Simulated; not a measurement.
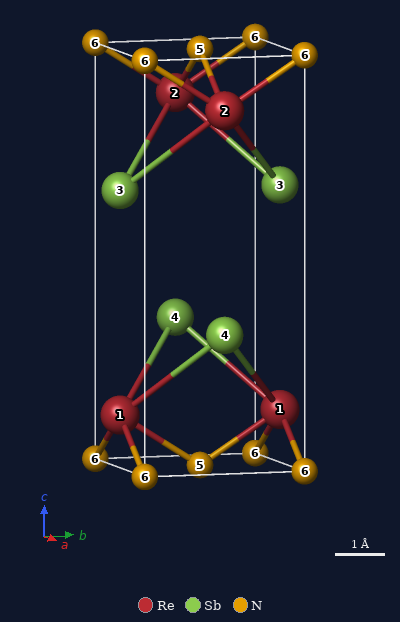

**Figure 1.** The structure (ball-and-stick view of the cell of the calculation, seen slightly off an axis; atoms are numbered from 1 in the order of the input).

**ReSbN: single-point calculation (part 1 of 2)**

System: ReSbN (P4/nmm, 6 atoms in the cell).
Method: DFT r2SCAN, scalar-relativistic, plane waves, PAW, spin-polarised.

The structure derives from a Materials Project entry. It belongs to a series of runs on one base structure; here: large parallel starting moments. Figures and captions count atoms from 1; the log counts them from 0 in places.

### Input
```yaml
crystal:
  lattice:
    - [3.432123, 0.0, 0.0]
    - [0.0, 3.432123, 0.0]
    - [0.0, 0.0, 8.592627]
  atoms:
    - { symbol: Re, position: [0.5, 0.0, 0.126759], spin: 2.5 }
    - { symbol: Re, position: [0.0, 0.5, 0.873241], spin: 2.5 }
    - { symbol: Sb, position: [0.5, 0.0, 0.666542] }
    - { symbol: Sb, position: [0.0, 0.5, 0.333458] }
    - { symbol: "N", position: [0.5, 0.5, 0.0] }
    - { symbol: "N", position: [0.0, 0.0, 0.0] }
basis:
  ecutwfc: 500
kpoints:
  mp_grid: { grid: [10, 10, 4] }
hamiltonian:
  xc: r2scan
scf:
  occupations: { method: gaussian, width: 0.1 }
  lower_state_search: "off"
output:
  forces: true
  stress: true
  eigenvalues: true
  populations: true
magnetization:
  spin_polarized: true
```

Run on 1 thread of Arm Neoverse V2, 24 GiB of memory available, shared host.

Launched with:
```bash
dft run input.yaml --threads 1 --pin off --max-ram 2560MiB --backend cpu --events-out ev --progress --plain --runs-dir out
```

### Log
```
Engine: dft, aarch64-unknown-linux-gnu
Pseudopotentials: kind: paw
Pseudopotential: Re, paw, valence charge 15, recommended cutoff 500 eV (meta_gga), Re.paw
Pseudopotential: Sb, paw, valence charge 15, recommended cutoff 500 eV (meta_gga), Sb.paw
Pseudopotential: N, paw, valence charge 5, recommended cutoff 500 eV (meta_gga), N.paw
Functional definition: r2SCAN
  parameter k0 = 0.174
  parameter k1 = 0.065
  parameter a1 = 4.9479
  exchange = r2scan_x(k0 = k0, k1 = k1, a1 = a1)
  correlation = r2scan_c
Crystal: 6 atoms, lattice volume = 101.217 Å³
Basis set: ecut = 500 eV, 2535 PW (Γ), exchange–correlation on 108×108×256 points (64 copies of the dense FFT grid, shifted against one another)
Bands: 45, of which v1, the nominal top of the filled ones, is band 35 counted from 1 (34 counted from 0)
Symmetry: 16 space group operations
Space group: P4/nmm (ITA 129), of the structure as read, at distance tolerance 4.7e-5 Å
Magnetic group: BNS 129.411 (UNI 1071), of the structure as read, at distance tolerance 4.7e-5 Å
k-points: 63 of 400
Non-local potential: Re, projectors of the file, l = 0: 3, l = 1: 2, l = 2: 2, l = 3: 1
Non-local potential: Sb, projectors of the file, l = 0: 2, l = 1: 2, l = 2: 2, l = 3: 2
Non-local potential: N, projectors of the file, l = 0: 2, l = 1: 2, l = 2: 1
PAW form: soft (Blöchl's): semilocal exchange-correlation on the pseudo side does not see the compensation charge
PAW frozen core: Re, regenerated for the run's functional (the file was generated under x = pbe(κ = 0.804, μ = 0.2195149727645171), c = pbe(β = 0.06672455060314922))
PAW frozen core: Sb, regenerated for the run's functional (the file was generated under x = pbe(κ = 0.804, μ = 0.2195149727645171), c = pbe(β = 0.06672455060314922))
PAW frozen core: N, regenerated for the run's functional (the file was generated under x = pbe(κ = 0.804, μ = 0.2195149727645171), c = pbe(β = 0.06672455060314922))
PAW one-centre angular grid: Re, 590 points (default); XC on 160 Gauss nodes
PAW one-centre angular grid: Sb, 590 points (default); XC on 160 Gauss nodes
PAW one-centre angular grid: N, 302 points (default); XC on 160 Gauss nodes
Initial density: superposition of atomic densities (chi_scale 0.1, normalization cell, long waves kept (reshape's long-wave potential 0.32 eV rms))
Starting moments: Σ|m| = 5 μB on 2 of 6 sites
Initial wavefunctions: pseudopotential atomic-orbital guess
Functional: x = r2scan, c = r2scan; τ floored in thin density (d = 2e-4 eV/Å³)
SCF iter   1: F=-35525.142413 eV  HF=-35525.473171 eV  |F-HF|=3.31e-1  |Δ(HF+E_count)|=         —  Δρ=7.03e-2 (↑5.79e-2 ↓7.03e-2)  dr2=3.13e0  dr2_τ=5.40e-1  dr2_m=3.30e0  M=0.995 μB ∫|m|=2.024 μB  β_m=0.30  ethr=3.10e-3  ⟨swp⟩=6.4  Hψ=21198  notcnv=0
preconditioner: auto → Kerker (q_TF=auto, 2.566 Å⁻¹)  [metal: Δε(μ)=0.020 eV  Ē_g=9.460 eV  σ=0.100 eV  W_gap=0.11  n_scr=26 (ndim 8)  ℏωp=21.5 eV  f_vac=0.000  D(μ)=2.39/eV (n_scr^D=16)]
spin=Collinear: Kerker preconditioning applied to the charge; magnetization (m = ρ↑ − ρ↓) channel mixes plain (no charge-response kernel on spin).
SCF iter   2: F=-35526.464020 eV  HF=-35526.319407 eV  |F-HF|=1.45e-1  |Δ(HF+E_count)|=   8.46e-1  Δρ=5.05e-2 (↑4.43e-2 ↓5.05e-2)  dr2=1.43e0  dr2_τ=3.83e-2  dr2_m=1.79e0  M=0.870 μB ∫|m|=1.806 μB  β_m=0.30  ethr=3.10e-3  ⟨swp⟩=1.9  Hψ=8003  notcnv=0  defer=285  κ⁻¹=1.0e0(r=1)
SCF iter   3: F=-35527.318314 eV  HF=-35526.832171 eV  |F-HF|=4.86e-1  |Δ(HF+E_count)|=   5.13e-1  Δρ=3.44e-2 (↑3.44e-2 ↓3.21e-2)  dr2=1.23e-1  dr2_τ=2.41e-2  dr2_m=9.87e-1  M=0.756 μB ∫|m|=1.629 μB  β_m=0.30  ethr=2.05e-3  ⟨swp⟩=2.2  Hψ=7949  notcnv=0  defer=304  κ⁻¹=6.7e-3(r=2)
SCF iter   4: F=-35527.371109 eV  HF=-35527.093781 eV  |F-HF|=2.77e-1  |Δ(HF+E_count)|=   2.62e-1  Δρ=2.53e-2 (↑2.53e-2 ↓2.46e-2)  dr2=6.92e-2  dr2_τ=1.08e-2  dr2_m=5.56e-1  M=0.659 μB ∫|m|=1.455 μB  β_m=0.30  ethr=1.75e-4  ⟨swp⟩=1.6  Hψ=7505  notcnv=0  defer=280  κ⁻¹=4.1e-3(r=3)
SCF iter   5: F=-35527.401377 eV  HF=-35527.247471 eV  |F-HF|=1.54e-1  |Δ(HF+E_count)|=   1.54e-1  Δρ=1.88e-2 (↑1.88e-2 ↓1.82e-2)  dr2=9.13e-3  dr2_τ=5.81e-3  dr2_m=3.15e-1  M=0.588 μB ∫|m|=1.306 μB  β_m=0.30  ethr=9.88e-5  ⟨swp⟩=2.0  Hψ=8657  notcnv=0  defer=280  κ⁻¹=9.7e-5(r=4)
SCF iter   6: F=-35527.418495 eV  HF=-35527.330486 eV  |F-HF|=8.80e-2  |Δ(HF+E_count)|=   8.30e-2  Δρ=1.48e-2 (↑1.36e-2 ↓1.48e-2)  dr2=1.16e-2  dr2_τ=3.58e-3  dr2_m=1.86e-1  M=0.517 μB ∫|m|=1.161 μB  β_m=0.30  ethr=1.30e-5  ⟨swp⟩=2.0  Hψ=7984  notcnv=0  defer=280  κ⁻¹=7.6e-5(r=5)
SCF iter   7: F=-35527.438929 eV  HF=-35527.378296 eV  |F-HF|=6.06e-2  |Δ(HF+E_count)|=   4.78e-2  Δρ=1.13e-2 (↑1.07e-2 ↓1.13e-2)  dr2=2.21e-3  dr2_τ=1.92e-3  dr2_m=1.12e-1  M=0.461 μB ∫|m|=1.042 μB  β_m=0.50  ethr=1.30e-5  ⟨swp⟩=2.0  Hψ=7521  notcnv=0  defer=280
Mixer restart at iter 7: flushing history
spin-set hold released at iteration 7 (site moments contracting): the magnetisation degrees of freedom join the quasi-Newton model from the next iteration; the mixer history was flushed
SCF iter   8: F=-35527.455742 eV  HF=-35527.429362 eV  |F-HF|=2.64e-2  |Δ(HF+E_count)|=   5.11e-2  Δρ=7.41e-3 (↑6.86e-3 ↓7.41e-3)  dr2=2.27e-3  dr2_τ=1.42e-3  dr2_m=4.70e-2  M=0.381 μB ∫|m|=0.864 μB  β_m=1.20  ethr=3.16e-6  ⟨swp⟩=2.1  Hψ=9542  notcnv=0  defer=280  κ⁻¹=1.0e0(r=1)
SCF iter   9: F=-35527.484083 eV  HF=-35527.478378 eV  |F-HF|=5.70e-3  |Δ(HF+E_count)|=   4.90e-2  Δρ=1.70e-3 (↑1.35e-3 ↓1.70e-3)  dr2=1.06e-3  dr2_τ=4.23e-4  dr2_m=1.98e-3  M=0.200 μB ∫|m|=0.378 μB  β_m=1.20  ethr=3.16e-6  ⟨swp⟩=3.0  Hψ=11622  notcnv=0  defer=293  κ⁻¹=1.7e-2(r=2)
SCF iter  10: F=-35527.490110 eV  HF=-35527.487153 eV  |F-HF|=2.96e-3  |Δ(HF+E_count)|=   8.77e-3  Δρ=5.58e-4 (↑3.50e-4 ↓5.58e-4)  dr2=3.38e-4  dr2_τ=1.65e-5  dr2_m=1.39e-4  M=0.099 μB ∫|m|=0.133 μB  β_m=1.20  ethr=1.51e-6  ⟨swp⟩=2.5  Hψ=11652  notcnv=0  defer=296  κ⁻¹=3.3e-3(r=3)
SCF iter  11: F=-35527.490968 eV  HF=-35527.489585 eV  |F-HF|=1.38e-3  |Δ(HF+E_count)|=   2.43e-3  Δρ=3.15e-4 (↑2.12e-4 ↓3.15e-4)  dr2=1.72e-4  dr2_τ=4.86e-6  dr2_m=3.96e-5  M=0.060 μB ∫|m|=0.076 μB  β_m=0.72  ethr=4.83e-7  ⟨swp⟩=2.1  Hψ=10343  notcnv=0  defer=296  κ⁻¹=8.3e-4(r=4)
SCF iter  12: F=-35527.491451 eV  HF=-35527.491400 eV  |F-HF|=5.10e-5  |Δ(HF+E_count)|=   1.82e-3  Δρ=1.03e-4 (↑6.92e-5 ↓1.03e-4)  dr2=2.33e-5  dr2_τ=2.25e-7  dr2_m=3.18e-6  M=-0.004 μB ∫|m|=0.008 μB  β_m=1.20  ethr=2.45e-7  ⟨swp⟩=3.0  Hψ=11152  notcnv=0  defer=296  κ⁻¹=4.0e-5(r=5)
SCF iter  13: F=-35527.491454 eV  HF=-35527.491444 eV  |F-HF|=9.71e-6  |Δ(HF+E_count)|=   4.36e-5  Δρ=6.97e-5 (↑4.63e-5 ↓6.97e-5)  dr2=1.14e-5  dr2_τ=2.74e-7  dr2_m=1.44e-6  M=-0.008 μB ∫|m|=0.013 μB  β_m=1.20  ethr=3.33e-8  ⟨swp⟩=2.0  Hψ=8288  notcnv=0  defer=296  κ⁻¹=2.3e-5(r=6)
SCF iter  14: F=-35527.491452 eV  HF=-35527.491415 eV  |F-HF|=3.68e-5  |Δ(HF+E_count)|=   2.84e-5  Δρ=5.58e-5 (↑4.12e-5 ↓5.58e-5)  dr2=3.83e-6  dr2_τ=2.18e-7  dr2_m=1.44e-6  M=-0.011 μB ∫|m|=0.015 μB  β_m=1.20  ethr=1.63e-8  ⟨swp⟩=2.0  Hψ=8136  notcnv=0  defer=296  κ⁻¹=1.3e-5(r=7)
SCF iter  15: F=-35527.491464 eV  HF=-35527.491445 eV  |F-HF|=1.95e-5  |Δ(HF+E_count)|=   2.93e-5  Δρ=2.12e-5 (↑2.12e-5 ↓1.94e-5)  dr2=1.14e-6  dr2_τ=3.85e-8  dr2_m=1.79e-7  M=-0.005 μB ∫|m|=0.007 μB  β_m=1.20  ethr=5.48e-9  ⟨swp⟩=2.4  Hψ=9913  notcnv=0  defer=296  κ⁻¹=5.6e-6(r=8)
SCF iter  16: F=-35527.491467 eV  HF=-35527.491464 eV  |F-HF|=3.53e-6  |Δ(HF+E_count)|=   1.91e-5  Δρ=1.09e-5 (↑9.74e-6 ↓1.09e-5)  dr2=1.93e-7  dr2_τ=8.36e-9  dr2_m=3.71e-8  M=-0.002 μB ∫|m|=0.003 μB  β_m=1.20  ethr=1.63e-9  ⟨swp⟩=2.4  Hψ=9902  notcnv=0  defer=296  κ⁻¹=2.6e-6(r=8)
SCF iter  17: F=-35527.491468 eV  HF=-35527.491467 eV  |F-HF|=4.84e-7  |Δ(HF+E_count)|=   3.55e-6  Δρ=6.12e-6 (↑6.12e-6 ↓5.24e-6)  dr2=7.84e-8  dr2_τ=1.97e-9  dr2_m=6.91e-9  M=-0.001 μB ∫|m|=0.001 μB  β_m=0.45  ethr=1.43e-10  ⟨swp⟩=11.3  Hψ=26057  notcnv=0  κ⁻¹=1.3e-5(r=8)
SCF iter  18: F=-35527.491468 eV  HF=-35527.491468 eV  |F-HF|=1.63e-7  |Δ(HF+E_count)|=   3.79e-7  Δρ=3.78e-6 (↑3.46e-6 ↓3.78e-6)  dr2=2.55e-8  dr2_τ=5.93e-10  dr2_m=3.22e-9  M=0.000 μB ∫|m|=0.001 μB  β_m=1.20  ethr=1.12e-10  ⟨swp⟩=5.3  Hψ=18945  notcnv=0  κ⁻¹=2.5e-5(r=8)
iter 19 did not close the SCF: its close was put off for a magnetic moment that had not settled (scf_convergence_deferred on its scf_iter line)
SCF iter  19: F=-35527.491468 eV  HF=-35527.491468 eV  |F-HF|=6.11e-8  |Δ(HF+E_count)|=   1.28e-7  Δρ=1.32e-6 (↑1.32e-6 ↓1.17e-6)  dr2=5.52e-9  dr2_τ=6.01e-11  dr2_m=3.55e-10  M=0.000 μB ∫|m|=0.000 μB  β_m=1.20  ethr=3.64e-11  ⟨swp⟩=4.1  Hψ=16606  notcnv=0  κ⁻¹=1.4e-5(r=8)
iter 20 did not close the SCF: its close was put off for a magnetic moment that had not settled (scf_convergence_deferred on its scf_iter line)
SCF iter  20: F=-35527.491468 eV  HF=-35527.491468 eV  |F-HF|=3.10e-8  |Δ(HF+E_count)|=   3.44e-8  Δρ=9.40e-7 (↑9.40e-7 ↓8.69e-7)  dr2=2.62e-9  dr2_τ=5.81e-11  dr2_m=1.07e-10  M=0.000 μB ∫|m|=0.000 μB  β_m=1.20  ethr=7.88e-12  ⟨swp⟩=1.0  Hψ=15740  notcnv=0  κ⁻¹=6.1e-5(r=8)
iter 21 did not close the SCF: its close was put off for a magnetic moment that had not settled (scf_convergence_deferred on its scf_iter line)
SCF iter  21: F=-35527.491468 eV  HF=-35527.491468 eV  |F-HF|=8.52e-9  |Δ(HF+E_count)|=   2.50e-8  Δρ=6.49e-7 (↑6.49e-7 ↓5.27e-7)  dr2=9.05e-10  dr2_τ=1.99e-11  dr2_m=7.03e-11  M=0.000 μB ∫|m|=0.000 μB  β_m=1.20  ethr=3.75e-12  ⟨swp⟩=1.0  Hψ=15563  notcnv=0  κ⁻¹=4.0e-5(r=8)
SCF iter  22: F=-35527.491468 eV  HF=-35527.491468 eV  |F-HF|=6.33e-10  |Δ(HF+E_count)|=   9.06e-9  Δρ=2.42e-7 (↑2.11e-7 ↓2.42e-7)  dr2=1.38e-10  dr2_τ=2.12e-12  dr2_m=7.05e-12  M=0.000 μB ∫|m|=0.000 μB  ethr=1.29e-12  ⟨swp⟩=1.0  Hψ=16067  notcnv=0
WARN: the starting moments were not kept: the SCF closed with an absolute magnetisation of 1.6e-5 μB, where they sum to 5 μB in size (2 sites). That is at most 0.1 of that sum. Measured as dr2_m measures the in/out step, that magnetisation stands 3.1e-11 eV from none, at or under the dr2_threshold of 1.0e-7 eV: it is no larger than a step whose dr2_m would equal this threshold. The system may hold no moment; this SCF shows only that its start led to no more than that. To try another start: raise the starting moments (crystal.atoms[].spin, magnetization.per_species, magnetization.initial_magnetization, or on a non-collinear deck that types none of these the spinor_matrix: blocks that start its atoms; where the total moment is fixed, keep their sum and leave initial_magnetization as it is; typed ones take the place of any that the run laid by itself, positive ones on a crystal's lanthanoids without a Hubbard term where scf.initial_density.shell_occupations: [] is typed) or, if the notice of its spin-set hold's release reads "site moments contracting" or "site moments show no strong build", lengthen the hold (scf.mixing.spin_hold: { on: { confirm: 4 } }). Each may lead to a state that holds a moment. A second SCF, from the converged charge density, with the starting moments and any scf.initial_density.shell_occupations laid on it anew, would have followed, and was not run: the deck does not ask for one (magnetization.retry_lost_moments is false, the default). To let it run, set magnetization.retry_lost_moments: true and run the deck again, where that key's refused combinations let it; where memory then withholds it, that run's warning says so.
SCF 1 converged in 22 iterations: F = -35527.491468 eV  dr2 = 1.38e-10
  greatest PAW one-centre occupation: 1.000 electrons in one spin orbital (limit 2), on the Re atom at site 1 (counted from 0), in its partial waves of l = 0
```

The r2SCAN single point behind this (6 atoms in its input) took 2.6 min on one thread of Arm Neoverse V2. The machine was shared, and the program was a development build.
